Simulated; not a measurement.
# Li3VO4 (Pmn2_1): O_i (7-fold void), q = +1, part 2 of 2

Wanted: the geometry of O_i (7-fold void) at charge +1 in Li3VO4 (Pmn2_1), and the states that it brings. We take a cell of 64 host atoms with 1 O put in.

Plane-wave PAW DFT, PBEsol; relaxation and single points of a defect supercell at fixed charge in a uniform background.

So far: Set-up; Geometry, PBEsol.

### Step 2. Geometry, PBEsol (continued)

Level of this step: plane-wave PAW DFT, PBEsol; relaxation of all atoms of a defect supercell at fixed charge in a uniform background.

The steps of the relaxation:

```csv
step,energy less that of the first step (eV),largest force component (eV/Å)
1,0.0000,3.2552
2,-1.0945,1.6544
3,-1.4733,1.0422
4,-2.0606,2.3355
5,-2.7366,3.2654
6,-3.2795,2.9701
7,-3.3678,5.5291
8,-3.7812,1.5540
9,-3.9070,0.5141
10,-3.9356,0.4801
11,-3.9554,0.1676
12,-3.9583,0.0828
13,-3.9592,0.0466
14,-3.9594,0.0632
15,-3.9597,0.0127
16,-3.9597,0.0128
```

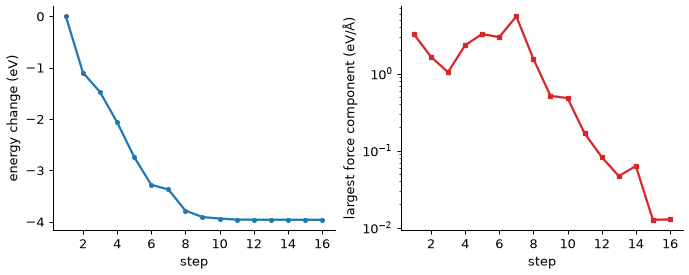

Energy and largest force along the relaxation.

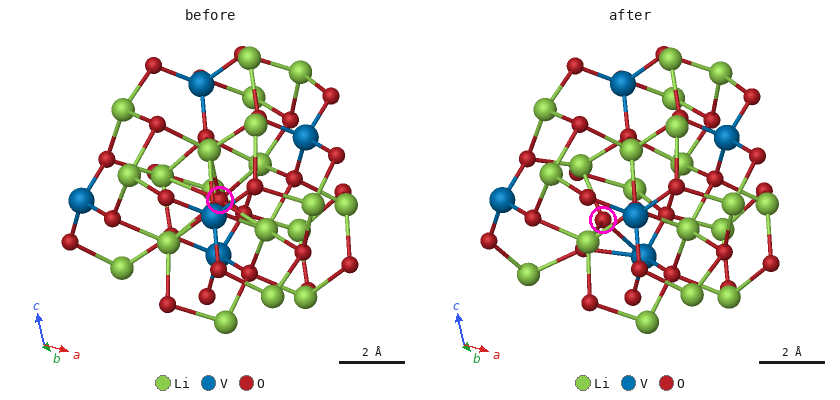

Before and after: the atoms that start within 5 Å of the centre. O65, which moves most, is ringed if it is among them.

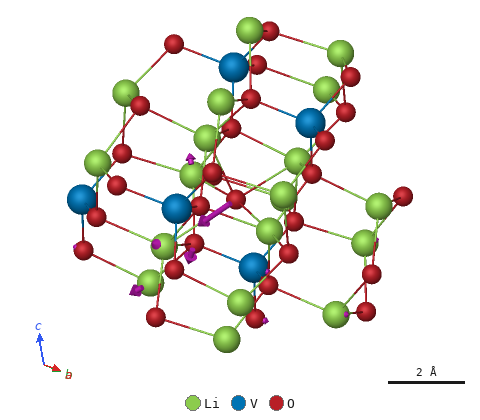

Displacements in the relaxation from the typed sites near the centre, scaled, the mean shift taken out; the longest in the cell stands for 1.37 Å.

The atoms that moved most (Å, from the sites as typed, ahead of the random displacement, the mean shift of all atoms taken out):

```csv
atom,dx,dy,dz,length
O65,-0.016,-1.217,-0.638,1.374
O37,0.026,-0.596,0.036,0.598
Li21,0.003,-0.439,-0.277,0.520
Li9,-0.243,0.182,-0.180,0.353
Li5,0.235,0.176,-0.172,0.340
O58,-0.001,0.034,0.164,0.167
V28,0.002,0.014,0.156,0.157
Li24,0.000,0.002,0.123,0.123
```

The largest force component ends at 0.0128 eV/Å, within the tolerance of 0.02 eV/Å. The energy fell by 3.96 eV, counted from the randomly displaced start.

Neighbours of O65 at the end:

```csv
atom,distance (Å)
O37,1.345
Li9,2.027
V28,2.040
Li5,2.044
O51,2.700
O47,2.716
O43,2.742
O36,2.758
```

Among the atoms that came to bonding distance: O37–O65 1.34 Å (from 2.05).

### Step 3. Levels and charges at this geometry

Defect states can disperse in a cell of this size, so the energy is taken again at a 2×2×2 shifted mesh, on the relaxed structure. This run also reports how far each state near the gap is spread, and the spin density at the nuclei.

The sampling is now a 2×2×2 shifted mesh.

qp1_M1.point/input.yaml

```yaml
crystal:
  checkpoint: "../qp1_M1.relax.run"
  host: checkpoint
total_charge: 1
basis:
  ecutwfc: 420
  xc_grid: 2
hamiltonian:
  xc: pbesol
kpoints:
  mp_grid: { grid: [2, 2, 2], shift: [0.5, 0.5, 0.5] }
magnetization:
  spin_polarized: true
  initial_magnetization: 1
  spin_locking: { lock_magnetization: hard }
scf:
  occupations: { method: fermi_dirac, width: 0.01 }
  max_iter: 60
output:
  forces: true
  eigenvalues: true
  charged_corrections:
    epsilon: [3.25, 3.13, 3.33]
    static_epsilon: [6.65, 6.29, 7.7]
    defect_position: [0.655866, 0.388351, 0.267515]
  eigenstates: { localisation: true }
  populations: true
  efg: {}
checkpoint:
  read: "../qp1_M1.relax.run"
  write: "../qp1_M1.point.run"
  compress: false
  write_wavefunctions: false
  write_every: 100000
```

The run is started by

```bash
$ dft run input.yaml --threads 4 --pin off --max-ram 7536MiB --backend cpu --events-out ev --progress --plain --runs-dir out
```

Numbers of over 12 decimals in the logs are rounded to 6 here.

The program printed:

```text
[...]
crystal.checkpoint: the structure is that of <dir>, a `relax` run, at its step 16: its result, under pbesol at a charge of 1 e; 65 atoms read, 0 with a starting moment; crystal.structure_sha256 for this input is
[...]
Crystal: 65 atoms, lattice volume = 670.475 Å³
Basis set: ecut = 420 eV, 13091 PW (Γ), exchange–correlation on 144×144×144 points (8 copies of the dense FFT grid, shifted against one another)
Bands: 252, of which v1, the nominal top of the filled ones, is band 187 counted from 1 (186 counted from 0)
Symmetry: 1 space group operations
[...]
k-points: 4 of 8 (time reversal used)
[...]
Starting moments: Σ|m| = 1 μB on 65 of 65 sites; this step starts from the density that it was given
[...]
SCF iter   8: F=-46534.257711 eV  HF=-46534.257711 eV  |F-HF|=1.30e-8  |Δ(HF+E_count)|=   1.67e-8  Δρ=9.77e-7 (↑8.28e-7 ↓9.77e-7)  dr2=2.57e-8  dr2_m=6.47e-10  M=1.000 μB ∫|m|=1.116 μB  ethr=2.68e-11  ⟨swp⟩=3.0  Hψ=4752  notcnv=0
SCF 1 converged in 8 iterations: F = -46534.257711 eV  dr2 = 2.57e-8
[...]
SCF converged after 8 iterations
Stability checked in part: among states of this total moment the steps that led to this state did not find it unstable. No probe was made; neither looks for a lower state of another moment (fixed_total_moment; see scf.lower_state_search)
Magnetization: 1.0000 μB (187.0000 up, 186.0000 down)
Absolute magnetization: 1.1191 μB (∫|ρ↑−ρ↓|, with the PAW one-centre terms)
[...]
Per-site moments (μB) at R_I (Å): [(5.089992367631715e-5, 0.800505), (-9.619677860857246e-5, 0.800084), (3.192667206889304e-6, 0.796760), [... 62 left out ...]
Free energy (F): -46534.257711 eV
[...]
Internal energy: -46534.257711 eV  (E = F + TS)
E sigma→0 (E₀):  -46534.257711 eV
Fermi energy:    3.572767 (↑ 4.912975, ↓ 3.572766) eV
[...]
--- Forces (eV/Å), atoms counted from 1 ---
  atom   1  Li     0.00266411     0.00130584    -0.00085807
  atom   2  Li     0.00095800     0.00204013    -0.00297279
  [... 1 atom left out ...]
  atom   4  Li     0.00642956     0.00214278     0.00045973
  [... 10 atoms left out ...]
  atom  15  Li    -0.00563198     0.00282456     0.00030017
  [... 7 atoms left out ...]
  atom  23  Li    -0.00015047     0.00242167    -0.00160695
  [... 4 atoms left out ...]
  atom  28  V     -0.00076082    -0.00286839    -0.00928373
  [... 7 atoms left out ...]
  atom  36  O      0.00108107     0.00426419    -0.00218201
  [... 6 atoms left out ...]
  atom  43  O      0.00014349     0.00170659    -0.00072623
  [... 3 atoms left out ...]
  atom  47  O      0.00234547    -0.00187195     0.00256577
  [... 3 atoms left out ...]
  atom  51  O     -0.00249303    -0.00157394     0.00380033
  [... 8 atoms left out ...]
  atom  60  O     -0.00104383     0.00470343     0.00417910
  [... 4 atoms left out ...]
  atom  65  O      0.00088884    -0.00690931    -0.00244535
  max |Σ_I F_I| component: 7.93e-5 eV/Å
--- PAW observables at the nuclei: V_zz in 10²¹ V/m², potentials from the cell's mean, atoms counted from 1 ---
  [... 6 lines on atoms farther from the defect left out ...]
  atom   4  Li V_zz =    -0.034484   η = 0.8851   by run symmetry: allowed
            electrostatic potential = -167.872540 V   contact ρ = 93.038014 e/Å³   contact ρ_s (e/Å³): all electrons -0.000391, valence -0.000390
  [... 20 lines on atoms farther from the defect left out ...]
  atom  15  Li V_zz =    -0.032965   η = 0.7938   by run symmetry: allowed
[...]
atom  23  Li V_zz =    -0.053015   η = 0.7347   by run symmetry: allowed
[...]
atom  28  V  V_zz =    +9.865829   η = 0.5477   by run symmetry: allowed
[...]
atom  36  O  V_zz =    -2.215574   η = 0.7693   by run symmetry: allowed
[...]
atom  43  O  V_zz =    -2.122782   η = 0.6971   by run symmetry: allowed
[...]
atom  47  O  V_zz =    +1.667385   η = 0.1777   by run symmetry: allowed
[...]
atom  51  O  V_zz =    +1.616178   η = 0.1682   by run symmetry: allowed
[...]
atom  60  O  V_zz =    +1.518565   η = 0.4612   by run symmetry: allowed
[...]
atom  65  O  V_zz =   +21.961854   η = 0.6133   by run symmetry: allowed
[...]
F Makov-Payne    = n/a  (the rows are of the electrons' constant alone; dft place-levels tells what screens the charge)
[...]
--- Band table (eV; the first three rows and the last of 8) ---
[...]
[... further k-points left out ...]
--- Löwdin populations: 65 sites ---
  site symbol       q [e]    m [muB]
     0     Li      2.2583    -0.0001
     1     Li      2.2580    -0.0002
  [... 1 atom left out ...]
     3     Li      2.2565    -0.0002
  [... 10 atoms left out ...]
    14     Li      2.2565    -0.0002
  [... 7 atoms left out ...]
    22     Li      2.2584    -0.0003
  [... 4 atoms left out ...]
    27      V     11.6632    -0.0214
  [... 7 atoms left out ...]
    35      O      6.7232     0.0032
  [... 6 atoms left out ...]
    42      O      6.7267     0.0038
  [... 3 atoms left out ...]
    46      O      6.8091     0.0201
  [... 3 atoms left out ...]
    50      O      6.8084     0.0180
  [... 8 atoms left out ...]
    59      O      6.8149     0.0007
  [... 4 atoms left out ...]
    64      O      6.2288     0.4180
  spilling = 0.005916 (of n_electrons = 373.000000)
```

Run time: 1.8 min. Hardware: 4 threads of Arm Neoverse V1, shared host; peak memory 3.7 GiB.

The column dr2 measures how far the density is from self-consistency, as an energy; F and HF (Harris–Foulkes) agree once it is small.

Under PBEsol at a 2×2×2 shifted mesh the largest force component on this structure is 0.04 eV/Å.

States next to the filling edge at the first k-point, on the run's own zero (eigenstates.tsv). The participation number counts the atoms that a state is spread over, of 65; bands count from 0.

```csv
spin,band,energy (eV),occupation,participation,largest share on,share
down,180,3.113,1.00,24.0,O60,0.09
down,181,3.127,1.00,27.5,O57,0.08
down,182,3.141,1.00,22.3,O41,0.09
down,183,3.166,1.00,22.6,O60,0.09
down,184,3.180,1.00,18.8,O34,0.10
down,185,3.316,1.00,13.0,O65,0.15
down,186,3.845,0.00,3.4,O37,0.39
down,187,6.631,0.00,2.1,V28,0.67
down,188,7.035,0.00,2.3,V28,0.65
down,189,7.352,0.00,7.2,V25,0.32
down,190,7.367,0.00,5.3,V25,0.39
up,181,3.107,1.00,25.2,O57,0.09
up,182,3.134,1.00,21.7,O44,0.09
up,183,3.135,1.00,30.2,O35,0.06
up,184,3.160,1.00,23.2,O60,0.10
up,185,3.171,1.00,17.6,O34,0.11
up,186,3.227,1.00,20.4,O59,0.10
up,187,6.608,0.00,2.1,V28,0.67
up,188,7.024,0.00,2.2,V28,0.65
up,189,7.345,0.00,7.9,V25,0.27
up,190,7.364,0.00,5.6,V25,0.37
up,191,7.399,0.00,8.4,V29,0.24
```

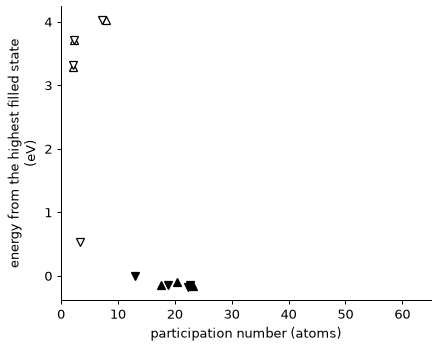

States next to the filling edge at the first k-point: energy against spread. Filled marks are occupied, open marks empty; triangles up and down are the spins.

Under PBEsol at the first k-point of a 2×2×2 shifted mesh, the highest filled state is spin down, spread over 13 of 65 atoms, and the lowest empty one, 0.53 eV above it, is spin down, spread over 3 of 65 atoms.

Valence electrons by atom (Löwdin), nearest atoms first, with the excess over far atoms of the same element, which can also hold differences between inequivalent host sites (the log counts sites from 0):

```csv
atom,distance from the centre (Å),electrons,excess
O65,1.37,6.229,-0.579
Li15,2.09,2.256,-0.002
Li4,2.10,2.256,-0.002
O51,2.10,6.808,0.001
O47,2.10,6.809,0.001
Li23,2.11,2.258,0.000
V28,2.33,11.663,-0.002
O60,2.46,6.815,0.007
```

The largest moments in the atoms' spheres: O37 0.28, O65 0.26, O49 0.04, O45 0.04, O47 0.02, O51 0.02 μB.

Contact couplings A = (2/3) μ0 ge μB gN μN ρs / (2S h), for each element's most abundant magnetic isotope:

```csv
atom,isotope,distance from the centre (Å),contact spin density (e/Å³),A (MHz)
V28,51V,2.33,-0.1000,-17.4
O37,17O,2.62,0.180,-16.1
O65,17O,1.37,0.147,-13.2
V32,51V,3.81,0.0634,11.1
V31,51V,3.81,0.0535,9.3
O47,17O,2.10,0.0610,-5.5
O51,17O,2.10,0.0505,-4.5
O49,17O,4.99,0.0447,-4.0
O45,17O,5.00,0.0402,-3.6
V29,51V,5.05,-0.0133,-2.3
```

### Step 4. What came out

```yaml
charge: +1
total_moment: 1.00 μB, locked in the input
energy_gained_in_the_first_finished_relaxation_of_this_state_as_set_up: 3.96 eV, from the start as set up
largest_displacement_from_the_places_given_at_the_start: 1.37 Å
neighbours_of_o65: O 1.34, Li 2.03, V 2.04, Li 2.04, O 2.70, O 2.72, O 2.74, O 2.76 Å
highest_filled_state_at_the_first_k_point: spin down, spread over 13 of 65 atoms
lowest_empty_state_at_the_first_k_point: 0.53 eV above it, spin down, spread over 3 of 65 atoms
largest_moment_in_an_atom_s_sphere: 0.28 μB on O37; 1 other comes within a tenth of that
largest_contact_hyperfine_coupling: -17.4 MHz (51V, V28)
```

What this shows: At charge +1 the cell relaxes by 3.96 eV from its start (a figure that depends in part on that start) in its first finished relaxation; after the last one (PBEsol) atoms stand up to 1.37 Å from the places given at the start; at the first k-point the highest filled state is spread over 13 of 65 atoms and the lowest empty one lies 0.53 eV above it. The energy fell by 3.960 eV from the randomly displaced start; against the sites as typed, O65 ends farthest off, by 1.37 Å, once the mean shift is taken out. O65 ends 1.37 Å from where it was put, so the defect's name tells the start alone. Keep in mind: PBEsol makes the gap too small and tends to spread out bound carriers.

[Logs are printed without paths, hosts, clocks, repeated set-up lines and the standing remarks that a program may print on its own settings, such as how far it seeks lower states.]

[Hosts, paths, dates, database ids (printed as entryN), source tags and the programs' standing remarks are cut or masked in the printed files.]

[A defect's name tells the site on which it was built; relaxed atoms can leave that site.]

[For some hosts the program warned that the k-mesh of the response run may be too coarse for force constants and the static dielectric constant; such warnings are not shown here.]
